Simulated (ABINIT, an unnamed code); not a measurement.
# SiC (Moissanite 3C): response to strain, field and displacements

Aim: elastic and dielectric response of SiC (Moissanite 3C).

Program: ABINIT 10.8.3. Level of theory: DFT LDA, scalar-relativistic, plane waves, PseudoDojo norm-conserving pseudopotentials. Results are calculated unless marked as measured.

**Measured values to reproduce.**

For SiC, 3C polytype (zincblende) (single crystals from silicon oxide and carbon black reaction at 2800 K, annealed in air), “On melting of silicon carbide under pressure” (2012, arxiv:1210.3244) quotes earlier work: lattice constant a (a of cubic 3C-SiC starting crystals) 4.357 Å [Starting-material characterisation; no method, uncertainty or temperature given].

“Infrared properties of SiC particles” (1999, arxiv:astro-ph/9903031) quotes from earlier work for SiC, 3C (beta, cubic zinc blende) (literature average; scatter up to 0.2): ε∞ (high-frequency dielectric constant) 6.49 [average of published experimental values; polytype label garbled in the row, 3C inferred …].

For SiC, zincblende 3C (polycrystalline, some 6H present) (un-implanted polycrystalline wafer, mainly 3C with some 6H), “The effects of helium, strontium, and silver triple ions implanted into SiC” (2023, pmc:10585298) gives, by Raman spectroscopy, 532 nm: Raman mode (TO, upper component of the split transverse peak) about 794.3 cm⁻¹ [polycrystalline mixed 3C/6H wafer; TO peak is split, unlike ideal 3C].

For SiC, 3C (zinc blende) (high-purity CVD 3C-SiC wafer, 292 K), “Optical properties of silicon carbide for astrophysical applications I. New laboratory infrared reflectance spectra and optical constants” (2008, arxiv:0803.1210) gives, by FTIR reflectance, classical dispersion analysis: infrared mode (TO at Gamma) about 797.5 cm⁻¹ [TO position from reflectance band and dispersion fit; imperfect surface polish].

### Step 1. The starting structure

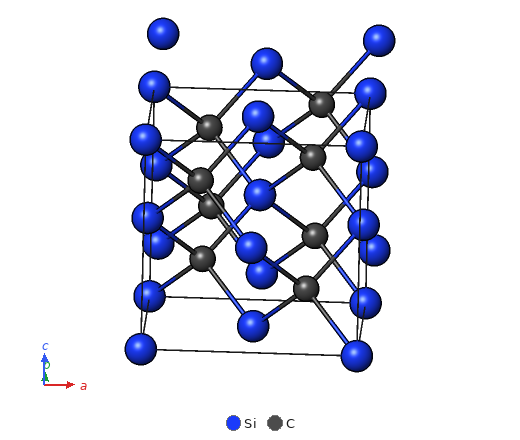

The starting structure, seen slightly off an axis (silicon blue, carbon dark grey). 1×2×1 cells are drawn. This picture shows the conventional cell, with its axes. Bonds to atoms that aren't drawn are left out. Some periodic images of atoms are drawn too.

### Step 2. A probe with smearing

A first run with smearing and empty bands tells whether the crystal has a gap, which decides between fixed occupations and smearing later on.

probe.abi reads:

```
# ground state
tolvrs 1.0d-08
prtden 1
prtwf 1

# basis, mesh and filling
ecut 46.0
ecutsm 3.0
ngkpt 8 8 8
nshiftk 1
shiftk 0.0 0.0 0.0
istwfk *1
occopt 7
tsmear 0.005
nband 9
nstep 100
diemac 9.0
prtebands 0
prtgsr 0
useylm 1

# cell and atoms
acell 5.82332589 5.82332589 5.82332589
rprim 
    -0.7071067812 0.0 0.7071067812
    0.0 0.7071067812 0.7071067812
    -0.7071067812 0.7071067812 0.0
ntypat 2
znucl 14 6
natom 2
typat 1 2
xred 
    0.0 0.0 0.0
    0.25 0.25 0.25
pp_dirpath "./pseudo"
pseudos "Si.upf, C.upf"
```

The run is started by

```bash
$ OMP_NUM_THREADS=1 mpirun -n 4 abinit probe.abi > probe.log
```

Numbers of over 12 decimals in the logs are rounded to 6 here.

probe.abo, the main output file:

```text
[banners, grids, parts of the stress and lines that vanish by symmetry left out]
- input  file    -> probe.abi
- output file    -> probe.abo
- root for input  files -> probei
[...]
Symmetries : space group F-4 3 m (#216); Bravais cF (face-center cubic)
[...]
mpw =        2120          nfft =       46656          nkpt =          29
[...]
== DATASET  1 ==================================================================
[...]
cutoff_energies: {ecut:  46.0, pawecutdg:  -1.0, }
[...]
ETOT  1  -10.204998447063    -1.020E+01 1.055E-01 5.810E+02
 ETOT  2  -10.257164719911    -5.217E-02 4.742E-03 3.304E+02
 ETOT  3  -10.316486598803    -5.932E-02 7.301E-03 2.057E-01
 ETOT  4  -10.316534457170    -4.786E-05 2.770E-03 3.968E-03
 ETOT  5  -10.316535044152    -5.870E-07 5.205E-04 1.656E-04
 ETOT  6  -10.316535069526    -2.537E-08 2.353E-04 3.302E-06
 ETOT  7  -10.316535070120    -5.948E-10 6.317E-05 4.216E-08
 ETOT  8  -10.316535070129    -8.255E-12 2.821E-05 1.831E-11
 At SCF step    8       vres2   =  1.83E-11 < tolvrs=  1.00E-08 =>converged.
[...]
sigma(1 1)=  1.65586221E-04  sigma(3 2)=  0.00000000E+00
  sigma(2 2)=  1.65586221E-04  sigma(3 1)=  0.00000000E+00
  sigma(3 3)=  1.65586221E-04  sigma(2 1)=  0.00000000E+00
[...]
convergence: {deltae: -8.255E-12, res2:  1.831E-11, residm:  2.821E-05, diffor: null, }
etotal    :  -1.03165351E+01
[...]
sigma(1 1)=  1.65586221E-04  sigma(3 2)=  0.00000000E+00
  sigma(2 2)=  1.65586221E-04  sigma(3 1)=  0.00000000E+00
  sigma(3 3)=  1.65586221E-04  sigma(2 1)=  0.00000000E+00
[...]
- sigma(1 1)=  4.87171482E+00  sigma(3 2)=  0.00000000E+00
- sigma(2 2)=  4.87171482E+00  sigma(3 1)=  0.00000000E+00
- sigma(3 3)=  4.87171482E+00  sigma(2 1)=  0.00000000E+00
[...]
fcart     -0.0000000000E+00 -0.0000000000E+00 -0.0000000000E+00
           strten      1.6558622099E-04  1.6558622099E-04  1.6558622099E-04
================================================================================

[key lines of the parts left out:]
pressure_GPa:  -4.8717E+00
```

Wall time 5.7 s (4 MPI ranks of Arm Neoverse V1, shared host); 23 s of CPU time.

This step gave:

```yaml
volume_per_atom: 10.35 Å³
pressure: -4.872 GPa
gap_on_the_k_mesh: 1.328 eV
```

A gap of 1.3 eV opens on this mesh, so the crystal is taken as an insulator.

### Step 3. Relaxation

The harmonic expansion needs vanishing forces, and a free crystal bears no stress, so cell and atoms are brought to rest. Stress is more sensitive to the basis than forces are: the last 3 Ha under the cutoff are smoothed with ecutsm.

relax.abi reads:

```
# relaxation
ionmov 2
optcell 2
dilatmx 1.08
ntime 40
tolmxf 1.0d-05
tolvrs 1.0d-14
prtwf 0
prtden 0
chksymtnons 0

# basis, mesh and filling
ecut 46.0
ecutsm 3.0
ngkpt 10 10 10
nshiftk 1
shiftk 0.0 0.0 0.0
istwfk *1
occopt 1
nband 4
nstep 100
diemac 9.0
prtebands 0
prtgsr 0
useylm 1

# cell and atoms
acell 5.82332589 5.82332589 5.82332589
rprim 
    -0.7071067812 0.0 0.7071067812
    0.0 0.7071067812 0.7071067812
    -0.7071067812 0.7071067812 0.0
ntypat 2
znucl 14 6
natom 2
typat 1 2
xred 
    0.0 0.0 0.0
    0.25 0.25 0.25
pp_dirpath "./pseudo"
pseudos "Si.upf, C.upf"
```

The run is started by

```bash
$ OMP_NUM_THREADS=1 mpirun -n 4 abinit relax.abi > relax.log
```

relax.abo, the main output file:

```text
[banners, grids, parts of the stress and lines that vanish by symmetry left out]
- input  file    -> relax.abi
- output file    -> relax.abo
- root for input  files -> relaxi
[...]
Symmetries : space group F-4 3 m (#216); Bravais cF (face-center cubic)
[...]
mpw =        2685          nfft =       64000          nkpt =          47
[...]
== DATASET  1 ==================================================================
[...]
cutoff_energies: {ecut:  46.0, pawecutdg:  -1.0, }
[...]
ETOT  1  -10.218671524997    -1.022E+01 3.076E-01 6.902E+02
 ETOT  2  -10.275499173938    -5.683E-02 2.070E-05 3.123E+02
 ETOT  3  -10.316439416149    -4.094E-02 6.639E-04 1.135E+00
 ETOT  4  -10.316572779833    -1.334E-04 1.438E-06 1.800E-02
 ETOT  5  -10.316574329376    -1.550E-06 2.459E-08 3.514E-04
[...]
At SCF step   11       vres2   =  1.80E-15 < tolvrs=  1.00E-14 =>converged.
[...]
sigma(1 1)=  1.65764169E-04  sigma(3 2)=  0.00000000E+00
  sigma(2 2)=  1.65764169E-04  sigma(3 1)=  0.00000000E+00
  sigma(3 3)=  1.65764169E-04  sigma(2 1)=  0.00000000E+00
[...]
convergence: {deltae: -1.261E-13, res2:  1.797E-15, residm:  2.041E-19, diffor: null, }
etotal    :  -1.03165744E+01
[...]
ETOT  1  -10.316380797273    -1.032E+01 3.343E-03 3.620E+00
[...]
At SCF step    9       vres2   =  8.54E-17 < tolvrs=  1.00E-14 =>converged.
[...]
sigma(1 1)=  5.62087916E-05  sigma(3 2)=  0.00000000E+00
  sigma(2 2)=  5.62087916E-05  sigma(3 1)=  0.00000000E+00
  sigma(3 3)=  5.62087916E-05  sigma(2 1)=  0.00000000E+00
[...]
convergence: {deltae:  4.086E-14, res2:  8.537E-17, residm:  7.055E-19, diffor: null, }
etotal    :  -1.03168058E+01
[...]
ETOT  1  -10.316727089707    -1.032E+01 4.032E-06 9.178E-01
[...]
At SCF step    9       vres2   =  3.84E-17 < tolvrs=  1.00E-14 =>converged.
[...]
sigma(1 1)= -1.41327175E-06  sigma(3 2)=  0.00000000E+00
  sigma(2 2)= -1.41327175E-06  sigma(3 1)=  0.00000000E+00
  sigma(3 3)= -1.41327175E-06  sigma(2 1)=  0.00000000E+00
[...]
convergence: {deltae:  6.928E-14, res2:  3.839E-17, residm:  1.522E-19, diffor: null, }
etotal    :  -1.03168343E+01
[...]
ETOT  1  -10.316834224724    -1.032E+01 3.156E-11 5.483E-04
[...]
ETOT  6  -10.316834288748    -4.619E-14 5.954E-17 1.680E-13
 ETOT  7  -10.316834288748     8.882E-14 5.304E-19 6.484E-15
 At SCF step    7       vres2   =  6.48E-15 < tolvrs=  1.00E-14 =>converged.
[...]
sigma(1 1)=  1.13452494E-08  sigma(3 2)=  0.00000000E+00
  sigma(2 2)=  1.13452494E-08  sigma(3 1)=  0.00000000E+00
  sigma(3 3)=  1.13452494E-08  sigma(2 1)=  0.00000000E+00
[...]
convergence: {deltae:  8.882E-14, res2:  6.484E-15, residm:  5.304E-19, diffor: null, }
etotal    :  -1.03168343E+01
[...]
At Broyd/MD step   4, gradients are converged :
[...]
sigma(1 1)=  1.13452494E-08  sigma(3 2)=  0.00000000E+00
  sigma(2 2)=  1.13452494E-08  sigma(3 1)=  0.00000000E+00
  sigma(3 3)=  1.13452494E-08  sigma(2 1)=  0.00000000E+00
[...]
- sigma(1 1)=  3.33788760E-04  sigma(3 2)=  0.00000000E+00
- sigma(2 2)=  3.33788760E-04  sigma(3 1)=  0.00000000E+00
- sigma(3 3)=  3.33788760E-04  sigma(2 1)=  0.00000000E+00
[...]
fcart     -0.0000000000E+00 -0.0000000000E+00 -0.0000000000E+00
           strten      1.1345249365E-08  1.1345249363E-08  1.1345249364E-08
================================================================================

[key lines of the parts left out:]
pressure_GPa:  -3.3379E-04
Total energy (etotal) [Ha]= -1.03168342887480E+01
```

Run time: 18 s. Hardware: 4 MPI ranks.

The steps of the relaxation:

```csv
step,energy less that of the first step (eV),largest force (eV/Å),volume (Å³)
1,0.0000,0.0000,20.69
2,-0.0063,0.0000,20.38
3,-0.0071,0.0000,20.23
4,-0.0071,0.0000,20.24
```

```csv
"conventional cell, symmetrised",before,after,change
a (Å),4.358,4.326,-0.7 %
b (Å),4.358,4.326,-0.7 %
c (Å),4.358,4.326,-0.7 %
volume (Å³/atom),10.35,10.12,-2.2 %
```

Final coordinates:

```cif
data_structure
_symmetry_space_group_name_H-M 'P 1'
_symmetry_Int_Tables_number 1
_cell_length_a 3.0587
_cell_length_b 3.0587
_cell_length_c 3.0587
_cell_angle_alpha 60.000
_cell_angle_beta 60.000
_cell_angle_gamma 60.000
_cell_volume 20.24
loop_
_atom_site_label
_atom_site_type_symbol
_atom_site_fract_x
_atom_site_fract_y
_atom_site_fract_z
_atom_site_occupancy
Si1 Si 0.00000 0.00000 0.00000 1
C2 C 0.25000 0.25000 0.25000 1
```

Numbers from this step:

```
volume per atom : 10.12 Å³
pressure        : -3.34e-4 GPa
```

The volume changes by -2.2 % in this run and stands -2.2 % from the first cell.

### Step 4. Self-consistent run for the response

First-order wavefunctions inherit every error of the ground state, hence the very tight tolvrs. The mesh is shifted off Γ, since shifted meshes converge sums over the zone faster. ecutsm smooths the kinetic energy at the cutoff, which the strain response needs since the basis changes with the cell.

gs.abi reads:

```
# ground state
tolvrs 1.0d-16
prtden 1
prtwf 1

# basis, mesh and filling
ecut 46.0
ecutsm 3.0
ngkpt 8 8 8
nshiftk 4
shiftk 
    0.5 0.5 0.5
    0.5 0.0 0.0
    0.0 0.5 0.0
    0.0 0.0 0.5
istwfk *1
occopt 1
nband 4
nstep 100
diemac 9.0
prtebands 0
prtgsr 0
useylm 1

# cell and atoms
acell 5.780194036 5.780194036 5.780194036
rprim 
    -0.7071067812 0.0 0.7071067812
    0.0 0.7071067812 0.7071067812
    -0.7071067812 0.7071067812 0.0
ntypat 2
znucl 14 6
natom 2
typat 1 2
xred 
    0.0 0.0 0.0
    0.25 0.25 0.25
pp_dirpath "./pseudo"
pseudos "Si.upf, C.upf"
```

The run is started by

```bash
$ OMP_NUM_THREADS=1 mpirun -n 4 abinit gs.abi > gs.log
```

gs.abo, the main output file:

```text
[banners, grids, parts of the stress and lines that vanish by symmetry left out]
- input  file    -> gs.abi
- output file    -> gs.abo
- root for input  files -> gsi
[...]
Symmetries : space group F-4 3 m (#216); Bravais cF (face-center cubic)
[...]
mpw =        2052          nfft =       46656          nkpt =          60
[...]
== DATASET  1 ==================================================================
[...]
cutoff_energies: {ecut:  46.0, pawecutdg:  -1.0, }
[...]
ETOT  1  -10.216695563517    -1.022E+01 3.243E-01 5.027E+02
 ETOT  2  -10.279745526803    -6.305E-02 8.472E-05 2.088E+02
 ETOT  3  -10.316673444656    -3.693E-02 5.801E-04 1.033E+00
 ETOT  4  -10.316839485011    -1.660E-04 2.052E-06 7.208E-03
 ETOT  5  -10.316840284202    -7.992E-07 1.983E-08 3.346E-04
[...]
ETOT 10  -10.316840335527     6.750E-14 9.553E-18 2.275E-14
 ETOT 11  -10.316840335527    -1.350E-13 6.540E-20 7.588E-17
 At SCF step   11       vres2   =  7.59E-17 < tolvrs=  1.00E-16 =>converged.
[...]
sigma(1 1)=  6.25410983E-08  sigma(3 2)=  0.00000000E+00
  sigma(2 2)=  6.25410983E-08  sigma(3 1)=  0.00000000E+00
  sigma(3 3)=  6.25410983E-08  sigma(2 1)=  0.00000000E+00
[...]
convergence: {deltae: -1.350E-13, res2:  7.588E-17, residm:  6.540E-20, diffor: null, }
etotal    :  -1.03168403E+01
[...]
sigma(1 1)=  6.25410983E-08  sigma(3 2)=  0.00000000E+00
  sigma(2 2)=  6.25410983E-08  sigma(3 1)=  0.00000000E+00
  sigma(3 3)=  6.25410983E-08  sigma(2 1)=  0.00000000E+00
[...]
- sigma(1 1)=  1.84002264E-03  sigma(3 2)=  0.00000000E+00
- sigma(2 2)=  1.84002264E-03  sigma(3 1)=  0.00000000E+00
- sigma(3 3)=  1.84002264E-03  sigma(2 1)=  0.00000000E+00
[...]
fcart     -0.0000000000E+00 -0.0000000000E+00 -0.0000000000E+00
           strten      6.2541098298E-08  6.2541098298E-08  6.2541098296E-08
================================================================================

[key lines of the parts left out:]
pressure_GPa:  -1.8400E-03
```

Elapsed: 6 s, on 4 MPI ranks; 24 s of CPU time.

Numbers from this step:

| Quantity | Value |
| --- | --- |
| pressure | -0.001840 GPa |

The cell stands at -0.0018 GPa, close enough for phonons.

### Step 5. Empty bands

Empty bands on the ground state's density check that the gap assumed so far is there in this cell.

gap.abi reads:

```
# empty bands on the ground state's density
iscf -2
getden_filepath "gso_DEN"
tolwfr 1.0d-12
nbdbuf 2
prtwf 0

# basis, mesh and filling
ecut 46.0
ecutsm 3.0
ngkpt 12 12 12
nshiftk 1
shiftk 0.0 0.0 0.0
istwfk *1
occopt 1
nband 8
nstep 100
diemac 9.0
prtebands 0
prtgsr 0
useylm 1

# cell and atoms
acell 5.780194036 5.780194036 5.780194036
rprim 
    -0.7071067812 0.0 0.7071067812
    0.0 0.7071067812 0.7071067812
    -0.7071067812 0.7071067812 0.0
ntypat 2
znucl 14 6
natom 2
typat 1 2
xred 
    0.0 0.0 0.0
    0.25 0.25 0.25
pp_dirpath "./pseudo"
pseudos "Si.upf, C.upf"
```

The run is started by

```bash
$ OMP_NUM_THREADS=1 mpirun -n 4 abinit gap.abi > gap.log
```

gap.abo, the main output file:

```text
[banners, grids, parts of the stress and lines that vanish by symmetry left out]
- input  file    -> gap.abi
- output file    -> gap.abo
- root for input  files -> gapi
[...]
Symmetries : space group F-4 3 m (#216); Bravais cF (face-center cubic)
[...]
mpw =        2085          nfft =       46656          nkpt =          72
[...]
== DATASET  1 ==================================================================
[...]
cutoff_energies: {ecut:  46.0, pawecutdg:  -1.0, }
[...]
-outvars: echo values of variables after computation
            acell      5.7801940360E+00  5.7801940360E+00  5.7801940360E+00 Bohr
================================================================================
```

Elapsed: 6.6 s, on 4 MPI ranks; 26 s of CPU time.

Read from the output:

```yaml
gap_on_the_k_mesh: 1.311 eV
```

In this cell the gap on the mesh is 1.3 eV, indirect (smallest direct 4.6 eV), so fixed occupations hold.

(Continued in part 2 of 4.)

[Host names and launcher messages were left out of these logs when they were recorded.]

[Logs are printed without paths, hosts, clocks, repeated set-up lines and the standing remarks that a program may print on its own settings, such as how far it seeks lower states.]

[Hosts, paths, dates, database ids (printed as entryN), source tags and the programs' standing remarks are cut or masked in the printed files.]
